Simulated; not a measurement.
# SiC (F-43m): Sb_C, q = −1

Wanted: the geometry of Sb_C at charge −1 in SiC (F-43m), and the states that it brings. We take a cell of 54 host atoms with 1 C taken out and 1 Sb put in.

Method: plane-wave PAW DFT, r2SCAN; relaxation and single points of a defect supercell at fixed charge in a uniform background.

### 1. The structure

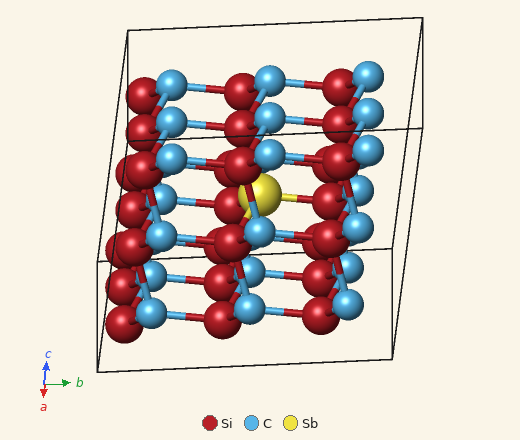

The cell as given, slightly off an axis (silicon red, carbon blue, antimony yellow).

The cell holds 54 atoms: 27 Si, 26 C and 1 Sb. Cell: a = 9.242 Å, b = 9.242 Å, c = 9.242 Å, α = 60.0°, β = 60.0°, γ = 60.0°. It derives from SiC (space group F-43m). Nearest the centre at fractional (0.417, 0.417, 0.417): Sb28 at 0.00 Å, Si29 at 1.89 Å, Si33 at 1.89 Å, Si45 at 1.89 Å, Si27 at 1.89 Å, C46 at 3.08 Å, C34 at 3.08 Å, C16 at 3.08 Å. The cell carries charge −1.

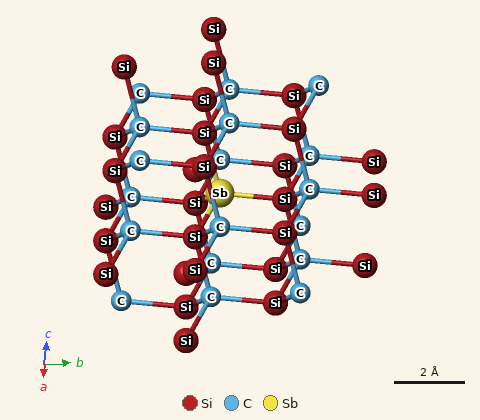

The atoms within 5 Å of the centre.

Structure file:

```xyz
54
Lattice="0.0000 6.5349 6.5349 6.5349 0.0000 6.5349 6.5349 6.5349 0.0000" Properties=species:S:1:pos:R:3 pbc="T T T"
Si    0.0000    0.0000    0.0000
C     1.0891    1.0891    1.0891
Si    2.1783    2.1783    0.0000
C     3.2674    3.2674    1.0891
Si    4.3566    4.3566    0.0000
C     5.4457    5.4457    1.0891
Si    2.1783    0.0000    2.1783
C     3.2674    1.0891    3.2674
Si    4.3566    2.1783    2.1783
C     5.4457    3.2674    3.2674
Si    6.5349    4.3566    2.1783
C     7.6240    5.4457    3.2674
Si    4.3566    0.0000    4.3566
C     5.4457    1.0891    5.4457
Si    6.5349    2.1783    4.3566
C     7.6240    3.2674    5.4457
Si    8.7132    4.3566    4.3566
C     9.8023    5.4457    5.4457
Si    0.0000    2.1783    2.1783
C     1.0891    3.2674    3.2674
Si    2.1783    4.3566    2.1783
C     3.2674    5.4457    3.2674
Si    4.3566    6.5349    2.1783
C     5.4457    7.6240    3.2674
Si    2.1783    2.1783    4.3566
C     3.2674    3.2674    5.4457
Si    4.3566    4.3566    4.3566
Sb    5.4457    5.4457    5.4457
Si    6.5349    6.5349    4.3566
C     7.6240    7.6240    5.4457
Si    4.3566    2.1783    6.5349
C     5.4457    3.2674    7.6240
Si    6.5349    4.3566    6.5349
C     7.6240    5.4457    7.6240
Si    8.7132    6.5349    6.5349
C     9.8023    7.6240    7.6240
Si    0.0000    4.3566    4.3566
C     1.0891    5.4457    5.4457
Si    2.1783    6.5349    4.3566
C     3.2674    7.6240    5.4457
Si    4.3566    8.7132    4.3566
C     5.4457    9.8023    5.4457
Si    2.1783    4.3566    6.5349
C     3.2674    5.4457    7.6240
Si    4.3566    6.5349    6.5349
C     5.4457    7.6240    7.6240
Si    6.5349    8.7132    6.5349
C     7.6240    9.8023    7.6240
Si    4.3566    4.3566    8.7132
C     5.4457    5.4457    9.8023
Si    6.5349    6.5349    8.7132
C     7.6240    7.6240    9.8023
Si    8.7132    8.7132    8.7132
C     9.8023    9.8023    9.8023
```

The host's dielectric constants go in as inputs: 7.06 for the electrons alone, 10.43 with the ions, computed on the host (DFPT, PBEsol, on the r2SCAN cell), and a cell off the functional's own equilibrium shifts the ionic part.

The cell's shortest repeat is 9.2 Å.

The run is spin-polarised, with the moment locked to 2 μB.

### 2. Geometry, r2SCAN

Each atom starts 0.05 Å or so off its site in a random direction: a symmetric start keeps its symmetry, and would miss off-centre moves and Jahn–Teller distortions. Forces are taken on a 2×2×2 shifted mesh. The cell holds 1 electron more than the neutral one, with a uniform background that keeps it neutral on the whole. The moment is locked at 2 μB to get this spin state; other moments, where tried, are runs of their own.

qm1_M2.relax/input.yaml

```yaml
crystal:
  lattice:
    - [0.0, 2.17829624, 2.17829624]
    - [2.17829624, 0.0, 2.17829624]
    - [2.17829624, 2.17829624, 0.0]
  atoms:
    - { symbol: Si, position: [0.0, 0.0, 0.0] }
    - { symbol: C, position: [0.25, 0.25, 0.25] }
  supercell: [3, 3, 3]
  defects: [{ substitution: { at: 27, symbol: Sb } }]
total_charge: -1
basis:
  ecutwfc: 500
  xc_grid: 2
hamiltonian:
  xc: r2scan
  pseudopotentials: { kind: paw, paw: { folder: soft_1 } }
kpoints:
  mp_grid: { grid: [2, 2, 2], shift: [0.5, 0.5, 0.5] }
magnetization:
  spin_polarized: true
  initial_magnetization: 2
  spin_locking: { lock_magnetization: hard }
scf:
  occupations: { method: fixed }
  max_iter: 80
output:
  forces: true
  charged_corrections: { epsilon: 7.06, static_epsilon: 10.43 }
relax:
  f_tol: 0.02
  max_steps: 80
  random_displacement: { amplitude: 0.05, seed: 2906 }
checkpoint:
  write: "../qm1_M2.relax.run"
  compress: false
  write_wavefunctions: true
  write_every: 100000
```

On the command line:

```
$ dft run input.yaml --threads 4 --pin off --max-ram 7536MiB --backend cpu --events-out ev --progress --plain --runs-dir out
```

Numbers of over 12 decimals in the logs are rounded to 6 here.

Log:

```text
[... repeated set-up lines and file paths are left out, and long positions are rounded to six places ...]
Warning: This run holds its total moment fixed (magnetization.spin_locking.lock_magnetization: hard) and mixes its density by anderson or broyden (scf.mixing.algorithm, typed or taken by auto). [...]
Engine: dft, x86_64-unknown-linux-gnu
Pseudopotentials: kind: paw
Pseudopotential: Si, paw, valence charge 4, recommended cutoff 500 eV (meta_gga), soft_1/Si.paw
Pseudopotential: C, paw, valence charge 4, recommended cutoff 500 eV (meta_gga), soft_1/C.paw
Pseudopotential: Sb, paw, valence charge 15, recommended cutoff 500 eV (meta_gga), soft_1/Sb.paw
Functional definition: r2SCAN
  parameter k0 = 0.174
  parameter k1 = 0.065
  parameter a1 = 4.9479
  exchange = r2scan_x(k0 = k0, k1 = k1, a1 = a1)
  correlation = r2scan_c
Crystal: 54 atoms, lattice volume = 558.142 Å³
Basis set: ecut = 500 eV, 14163 PW (Γ), exchange–correlation on 144×144×144 points (8 copies of the dense FFT grid, shifted against one another)
Bands: 169, of which v1, the nominal top of the filled ones, is band 114 counted from 1 (113 counted from 0)
Symmetry: 1 space group operations
k-points: 4 of 8 (time reversal used)
Non-local potential: Si, projectors of the file, l = 0: 2, l = 1: 2, l = 2: 1
Non-local potential: C, projectors of the file, l = 0: 2, l = 1: 2, l = 2: 1
Non-local potential: Sb, projectors of the file, l = 0: 2, l = 1: 2, l = 2: 2, l = 3: 1
PAW form: soft (Blöchl's): semilocal exchange-correlation on the pseudo side does not see the compensation charge
PAW frozen core: Si, regenerated for the run's functional (the file was generated under x = pbe(κ = 0.804, μ = 0.219515), c = pbe(β = 0.066725))
PAW frozen core: C, regenerated for the run's functional (the file was generated under x = pbe(κ = 0.804, μ = 0.219515), c = pbe(β = 0.066725))
PAW frozen core: Sb, regenerated for the run's functional (the file was generated under x = pbe(κ = 0.804, μ = 0.219515), c = pbe(β = 0.066725))
PAW one-centre angular grid: Si, 302 points (default); XC on 160 Gauss nodes
PAW one-centre angular grid: C, 302 points (default); XC on 219 of its mesh's 2255 points in the sphere
PAW one-centre angular grid: Sb, 590 points (default); XC on 160 Gauss nodes
Initial density: superposition of atomic densities (chi_scale 0.1, normalization cell)
Starting moments: Σ|m| = 2 μB on 54 of 54 sites
Initial wavefunctions: pseudopotential atomic-orbital guess
Functional: x = r2scan, c = r2scan; τ floored in thin density (d = 2e-4 eV/Å³)
SCF iter   1: F=—  HF=-30309.473727 eV  |F-HF|=—  |Δ(HF+E_count)|=         —  Δρ=7.13e-2 (↑6.92e-2 ↓7.13e-2)  dr2=1.37e2  dr2_τ=3.67e0  dr2_m=2.02e-2  M=2.000 μB ∫|m|=2.000 μB  β_m=1.20  ethr=3.10e-3  ⟨swp⟩=5.0  Hψ=4680  notcnv=0  defer=406
preconditioner: auto → Resta (q_TF=auto, 2.350 Å⁻¹)  ε∞=3.9  [insulator: Δε(μ)=0.165 eV  Ē_g=13.673 eV  n_scr=112 (ndim 8)  ℏωp=23.2 eV  f_vac=0.000  ε∞_Penn≈3.9]
spin=Collinear: Resta preconditioning applied to the charge; magnetization (m = ρ↑ − ρ↓) channel mixes plain (no charge-response kernel on spin).
SCF iter   2: F=—  HF=-30283.813741 eV  |F-HF|=—  |Δ(HF+E_count)|=    2.57e1  Δρ=4.12e-2 (↑4.11e-2 ↓4.12e-2)  dr2=4.47e1  dr2_τ=1.84e-1  dr2_m=8.72e-4  M=2.000 μB ∫|m|=2.024 μB  β_m=1.20  ethr=3.10e-3  ⟨swp⟩=3.0  Hψ=2348  notcnv=0  defer=416  κ⁻¹=1.0e0(r=1)
SCF iter   3: F=—  HF=-30275.555187 eV  |F-HF|=—  |Δ(HF+E_count)|=    8.26e0  Δρ=1.58e-2 (↑1.58e-2 ↓1.58e-2)  dr2=3.87e0  dr2_τ=1.70e-2  dr2_m=2.06e-4  M=2.000 μB ∫|m|=2.071 μB  β_m=1.20  ethr=3.10e-3  ⟨swp⟩=3.0  Hψ=2124  notcnv=0  defer=413  κ⁻¹=6.2e-2(r=2)
SCF iter   4: F=—  HF=-30275.919336 eV  |F-HF|=—  |Δ(HF+E_count)|=   3.64e-1  Δρ=1.04e-2 (↑1.04e-2 ↓1.03e-2)  dr2=1.39e0  dr2_τ=7.17e-3  dr2_m=5.67e-5  M=2.000 μB ∫|m|=2.067 μB  β_m=1.20  ethr=1.70e-3  ⟨swp⟩=3.0  Hψ=2025  notcnv=0  defer=420  κ⁻¹=3.7e-3(r=3)
SCF iter   5: F=—  HF=-30276.154085 eV  |F-HF|=—  |Δ(HF+E_count)|=   2.35e-1  Δρ=1.21e-3 (↑1.21e-3 ↓1.20e-3)  dr2=3.60e-2  dr2_τ=4.02e-4  dr2_m=1.10e-4  M=2.000 μB ∫|m|=2.058 μB  β_m=1.20  ethr=6.11e-4  ⟨swp⟩=2.8  Hψ=1867  notcnv=0  defer=419  κ⁻¹=7.2e-5(r=4)
SCF iter   6: F=—  HF=-30276.151506 eV  |F-HF|=—  |Δ(HF+E_count)|=   2.58e-3  Δρ=7.92e-4 (↑7.92e-4 ↓7.92e-4)  dr2=1.35e-2  dr2_τ=6.27e-5  dr2_m=8.16e-6  M=2.000 μB ∫|m|=2.056 μB  β_m=1.20  ethr=1.58e-5  ⟨swp⟩=3.4  Hψ=1820  notcnv=0  defer=424  κ⁻¹=7.2e-5(r=5)
SCF iter   7: F=—  HF=-30276.153248 eV  |F-HF|=—  |Δ(HF+E_count)|=   1.74e-3  Δρ=3.30e-4 (↑3.30e-4 ↓3.11e-4)  dr2=2.03e-3  dr2_τ=8.26e-6  dr2_m=1.58e-5  M=2.000 μB ∫|m|=2.057 μB  β_m=1.20  ethr=5.94e-6  ⟨swp⟩=3.4  Hψ=1910  notcnv=0  defer=424  κ⁻¹=3.4e-6(r=6)
SCF iter   8: F=—  HF=-30276.153204 eV  |F-HF|=—  |Δ(HF+E_count)|=   4.42e-5  Δρ=2.16e-4 (↑2.11e-4 ↓2.16e-4)  dr2=7.27e-4  dr2_τ=3.43e-6  dr2_m=4.03e-6  M=2.000 μB ∫|m|=2.057 μB  β_m=1.20  ethr=8.88e-7  ⟨swp⟩=2.0  Hψ=2260  notcnv=0  defer=424  κ⁻¹=2.4e-6(r=7)
SCF iter   9: F=—  HF=-30276.153445 eV  |F-HF|=—  |Δ(HF+E_count)|=   2.41e-4  Δρ=4.87e-5 (↑3.79e-5 ↓4.87e-5)  dr2=2.95e-5  dr2_τ=2.44e-7  dr2_m=1.30e-6  M=2.000 μB ∫|m|=2.058 μB  β_m=1.20  ethr=3.19e-7  ⟨swp⟩=2.0  Hψ=1866  notcnv=0  defer=424  κ⁻¹=3.4e-7(r=8)
SCF iter  10: F=—  HF=-30276.153459 eV  |F-HF|=—  |Δ(HF+E_count)|=   1.38e-5  Δρ=2.23e-5 (↑2.23e-5 ↓2.15e-5)  dr2=8.31e-6  dr2_τ=3.75e-8  dr2_m=7.57e-8  M=2.000 μB ∫|m|=2.057 μB  β_m=1.20  ethr=4.39e-9  ⟨swp⟩=5.0  Hψ=4288  notcnv=0  κ⁻¹=1.6e-7(r=8)
SCF iter  11: F=—  HF=-30276.153455 eV  |F-HF|=—  |Δ(HF+E_count)|=   3.42e-6  Δρ=1.06e-5 (↑1.06e-5 ↓1.03e-5)  dr2=1.81e-6  dr2_τ=1.14e-8  dr2_m=7.35e-8  M=2.000 μB ∫|m|=2.057 μB  β_m=1.20  ethr=3.65e-9  ⟨swp⟩=4.0  Hψ=3847  notcnv=0  κ⁻¹=4.8e-7(r=8)
SCF iter  12: F=-30276.153456 eV  HF=-30276.153455 eV  |F-HF|=9.91e-8  |Δ(HF+E_count)|=   8.15e-8  Δρ=5.15e-6 (↑5.15e-6 ↓5.02e-6)  dr2=3.79e-7  dr2_τ=2.78e-9  dr2_m=3.11e-9  M=2.000 μB ∫|m|=2.057 μB  ethr=7.95e-10  ⟨swp⟩=3.5  Hψ=3173  notcnv=0
SCF 1 converged in 12 iterations: F = -30276.153456 eV  dr2 = 3.79e-7
  greatest PAW one-centre occupation: 0.996 electrons in one spin orbital (limit 2), on the Sb atom at site 27 (counted from 0), in its partial waves of l = 2
relax step   1: F+E_penalty+E_count = -30276.15345552 eV  Δ(F+E_penalty+E_count) = +0.000e0 eV  max|allowed force component| = 1.537e1 eV/Å  Δτ_max = 0.0000 Å  (12 SCF iters, dr2 threshold 1.00e-5 eV, accepted)
[... the SCF cycles and remarks between the steps are left out from here to the last step ...]
[...]
SCF iter   2: F=—  HF=-30292.140809 eV  |F-HF|=—  |Δ(HF+E_count)|=   1.82e-4  Δρ=1.20e-4 (↑1.20e-4 ↓1.10e-4)  dr2=3.03e-4  dr2_τ=3.00e-7  dr2_m=1.44e-6  M=2.000 μB ∫|m|=2.065 μB  β_m=1.20  ethr=2.61e-7  ⟨swp⟩=2.0  Hψ=2100  notcnv=0  defer=423  κ⁻¹=1.0e0(r=1)
SCF iter   3: F=—  HF=-30292.140757 eV  |F-HF|=—  |Δ(HF+E_count)|=   5.24e-5  Δρ=6.78e-5 (↑6.45e-5 ↓6.78e-5)  dr2=9.41e-5  dr2_τ=1.14e-7  dr2_m=1.46e-7  M=2.000 μB ∫|m|=2.065 μB  β_m=1.20  ethr=1.33e-7  ⟨swp⟩=2.4  Hψ=1704  notcnv=0  defer=423  κ⁻¹=1.9e-1(r=2)
SCF iter   4: F=—  HF=-30292.140526 eV  |F-HF|=—  |Δ(HF+E_count)|=   2.31e-4  Δρ=2.41e-5 (↑2.07e-5 ↓2.41e-5)  dr2=9.00e-6  dr2_τ=3.09e-8  dr2_m=2.67e-7  M=2.000 μB ∫|m|=2.065 μB  β_m=1.20  ethr=4.13e-8  ⟨swp⟩=2.0  Hψ=1567  notcnv=0  defer=396  κ⁻¹=1.9e-2(r=3)
SCF iter   5: F=—  HF=-30292.140530 eV  |F-HF|=—  |Δ(HF+E_count)|=   3.40e-6  Δρ=1.17e-5 (↑1.13e-5 ↓1.17e-5)  dr2=2.59e-6  dr2_τ=6.44e-9  dr2_m=4.90e-9  M=2.000 μB ∫|m|=2.065 μB  β_m=1.20  ethr=3.95e-9  ⟨swp⟩=2.5  Hψ=1838  notcnv=0  defer=397  κ⁻¹=2.2e-3(r=4)
SCF iter   6: F=—  HF=-30292.140530 eV  |F-HF|=—  |Δ(HF+E_count)|=   6.03e-7  Δρ=4.50e-6 (↑4.50e-6 ↓4.09e-6)  dr2=2.73e-7  dr2_τ=1.35e-9  dr2_m=1.03e-8  M=2.000 μB ∫|m|=2.065 μB  β_m=1.20  ethr=1.13e-9  ⟨swp⟩=2.0  Hψ=1623  notcnv=0  defer=397  κ⁻¹=3.8e-4(r=5)
SCF iter   7: F=—  HF=-30292.140530 eV  |F-HF|=—  |Δ(HF+E_count)|=   1.68e-7  Δρ=2.39e-6 (↑2.39e-6 ↓2.25e-6)  dr2=9.99e-8  dr2_τ=3.20e-10  dr2_m=1.74e-9  M=2.000 μB ∫|m|=2.065 μB  β_m=1.20  ethr=4.39e-11  ⟨swp⟩=4.5  Hψ=4081  notcnv=0  κ⁻¹=1.5e-4(r=6)
SCF iter   8: F=-30292.140530 eV  HF=-30292.140530 eV  |F-HF|=5.13e-9  |Δ(HF+E_count)|=   4.89e-8  Δρ=8.54e-7 (↑8.48e-7 ↓8.54e-7)  dr2=1.46e-8  dr2_τ=5.37e-11  dr2_m=2.12e-10  M=2.000 μB ∫|m|=2.065 μB  ethr=4.38e-11  ⟨swp⟩=4.1  Hψ=3825  notcnv=0
SCF 7 converged in 8 iterations: F = -30292.140530 eV  dr2 = 1.46e-8
relax step   7: F+E_penalty+E_count = -30292.14053033 eV  Δ(F+E_penalty+E_count) = -7.509e-4 eV  max|allowed force component| = 1.283e-2 eV/Å  Δτ_max = 0.0074 Å  (8 SCF iters, accepted)
NSCF: frozen V_eff on 4 k-points
the band table was solved once a step of the walk had ended and its energy, with any forces and stress, was formed, with the checks that follow a solve (7947 applications of the Hamiltonian). They found nothing against the state; [...]
iter 1 solved again at ethr=6.40e-12 eV; its pass at ethr=3.10e-3 eV (dr2=1.46e-8 eV) is discarded
SCF iter   1: F=—  HF=-30292.140530 eV  |F-HF|=—  |Δ(HF+E_count)|=         —  Δρ=8.55e-7 (↑8.48e-7 ↓8.55e-7)  dr2=1.46e-8  dr2_τ=5.35e-11  dr2_m=2.12e-10  M=2.000 μB ∫|m|=2.065 μB  β_m=1.20  ethr=6.40e-12  ⟨swp⟩=1.0  Hψ=3776  notcnv=0
SCF iter   2: F=-30292.140530 eV  HF=-30292.140530 eV  |F-HF|=3.87e-9  |Δ(HF+E_count)|=   3.95e-9  Δρ=6.49e-7 (↑6.49e-7 ↓6.29e-7)  dr2=8.17e-9  dr2_τ=2.19e-11  dr2_m=1.63e-11  M=2.000 μB ∫|m|=2.065 μB  ethr=6.40e-12  ⟨swp⟩=3.0  Hψ=2751  notcnv=0
SCF 8 converged in 2 iterations: F = -30292.140530 eV  dr2 = 8.17e-9
NSCF: frozen V_eff on 4 k-points
the band table was solved once a step of the walk had ended and its energy, with any forces and stress, was formed, with the checks that follow a solve (5017 applications of the Hamiltonian). They found nothing against the state; [...]
SCF converged after 2 iterations
Stability not checked: this state was not tested for a lower state beside it, because the mixer in use, unlike msr1, does not test its closes by its own steps (another_mixer; see scf.mixing.algorithm and scf.lower_state_search)
Magnetization: 2.0000 μB (115.0000 up, 113.0000 down)
Absolute magnetization: 2.0665 μB (∫|ρ↑−ρ↓|, with the PAW one-centre terms)
Spin contamination: 0.0095 ħ² per cell (⟨S²⟩ above its minimum at these occupations)
Per-site moments (μB) at R_I (Å): [(0.00581712, 0.776992), (0.00647186, 0.776992), (0.00983472, 0.758891), [... 51 left out ...]
Free energy (F): -30292.140530 eV
Harris-Foulkes:  -30292.140530 eV  (|F-HF|=3.87e-9)
Internal energy: -30292.140530 eV  (E = F + TS)
E sigma→0 (E₀):  -30292.140530 eV
Fermi energy:    12.319190 (↑ 12.657733, ↓ 10.588670) eV
--- Per-component energies (eV) ---
  E_band       = 631.126158
  E_kinetic    = 3749.716827
  E_local      = -4207.737553  (includes V_loc(G=0)·N_el)
  E_nonlocal   = 1570.471277
  E_hartree    = 1620.371670
  E_xc         = -2808.033447
  E_vxc        = -3248.450975  (∫ρ·V_xc dr)
  E_paw        = -21210.907770  (= ΣΔE_a)
  E_vpaw       = -626.008125  (= ΣTr[D̂ρ^β])
  E_aug_tail   = 0.000424  (compensation charges beyond the density's cutoff)
  E_vtau       = 152.391138  (kinetic-family band-sum trace: ∫τ·v_τ [+ j·A + Jᵃ·Aᵃ] dr)
  E_ewald      = -9003.820200
  E_core_change = -2.201758  (= ΣΔE_core)
  E_smearing   = -0.000000  (= −TS)
  E_closure    = -0.000000  (closes the sum)
  E_deformation_potential = -18.671459  (in the stress; not in F)
  Σ components = -30292.140530   (vs F -30292.140530, Δ=0.00e0)
--- Forces (eV/Å), atoms counted from 1 ---
  atom   1  Si     0.00018577    -0.00083763    -0.00263945
  atom   2  C      0.00515221    -0.00259131     0.00099380
  [... 9 atoms left out ...]
  atom  12  C      0.00030773    -0.00113137    -0.00222453
  [... 3 atoms left out ...]
  atom  16  C      0.00249940    -0.00320629     0.00214128
  [... 10 atoms left out ...]
  atom  27  Si    -0.01282933    -0.00923791    -0.00686729
  atom  28  Sb     0.00173683     0.00435252     0.01084629
  atom  29  Si     0.00887067     0.00978029    -0.00397333
  atom  30  C     -0.00110555    -0.00077948     0.00185408
  [... 2 atoms left out ...]
  atom  33  Si    -0.00096579    -0.00049813     0.00920416
  atom  34  C     -0.00142229    -0.00329984    -0.00015856
  [... 10 atoms left out ...]
  atom  45  Si     0.00142009    -0.00377900     0.00115184
  atom  46  C     -0.00755007    -0.00065097    -0.00038165
  [... 8 atoms left out ...]
  max |Σ_I F_I| component: 1.59e-3 eV/Å
--- Charged-cell corrections in eV (Makov–Payne, q = -1.000 e, ε = 10.430) ---
  F (periodic)     = -30292.140530  (uncorrected; the corrections below are reported, never added to it)
  E_corr1          = +0.242156  (monopole, q²α_M/2εL)
  F Makov-Payne    = -30291.898374  (F + E_corr1; no measured alignment; for a localised charge, not one spread in a band: unchecked)
  no potential alignment in this run, which stands beside a crystal: run the host's input off dft write-host-input, and read the two finished runs by dft place-levels (neither reads a slab, a wire or a sheet, whose cell leaves a vacuum)
--- Band table (eV; the first three rows and the last of 8) ---
  k-point 0 ↑: bands = ["-17.9537", "-17.9437", "-17.9205", "-17.8564", [... 161 left out ...] "18.5980", "18.8051", "18.8084", "18.9426"]
  k-point 1 ↑: bands = ["-17.9537", "-17.9437", "-17.9205", "-17.8564", [... 161 left out ...] "18.5908", "18.6127", "18.7015", "18.7405"]
  [... further k-points left out ...]
--- Relaxed structure (7 steps of the walk, 7 accepted, 0 SCFs on fresh bases) ---
  F+E_penalty+E_count = -30292.14053033 eV   max|allowed force component| = 1.283e-2 eV/Å
  atoms:
    - { symbol: Si, position: [9.119654204304837e-5, -0.000193, 0.000241] }
    - { symbol: C, position: [0.083589, 0.082865, 0.083309] }
    [... 9 atoms left out ...]
    - { symbol: C, position: [0.075925, 0.417262, 0.756599] }
    [... 3 atoms left out ...]
    - { symbol: C, position: [0.075888, 0.756166, 0.417718] }
    [... 10 atoms left out ...]
    - { symbol: Si, position: [0.310720, 0.311008, 0.311457] }
    - { symbol: Sb, position: [0.416672, 0.411818, 0.412184] }
    - { symbol: Si, position: [0.317120, 0.317726, 0.715620] }
    - { symbol: C, position: [0.416767, 0.417088, 0.757144] }
    [... 2 atoms left out ...]
    - { symbol: Si, position: [0.317056, 0.715300, 0.318144] }
    - { symbol: C, position: [0.416779, 0.756697, 0.417549] }
    [... 10 atoms left out ...]
    - { symbol: Si, position: [0.721480, 0.315292, 0.315783] }
    - { symbol: C, position: [0.756164, 0.417664, 0.418123] }
    [... 8 atoms left out ...]
```

Wall time 8.2 min (4 threads of Intel Xeon Platinum 8259CL at 2.50GHz (Skylake/Cascade Lake), shared host); peak memory 3.5 GiB; 30 min of CPU time.

(Continued in part 2 of 2.)

[Logs are printed without paths, hosts, clocks, repeated set-up lines and the standing remarks that a program may print on its own settings, such as how far it seeks lower states.]

[Hosts, paths, dates, database ids (printed as entryN), source tags and the programs' standing remarks are cut or masked in the printed files.]

[A defect's name tells the site on which it was built; relaxed atoms can leave that site.]

[For some hosts the program warned that the k-mesh of the response run may be too coarse for force constants and the static dielectric constant; such warnings are not shown here.]
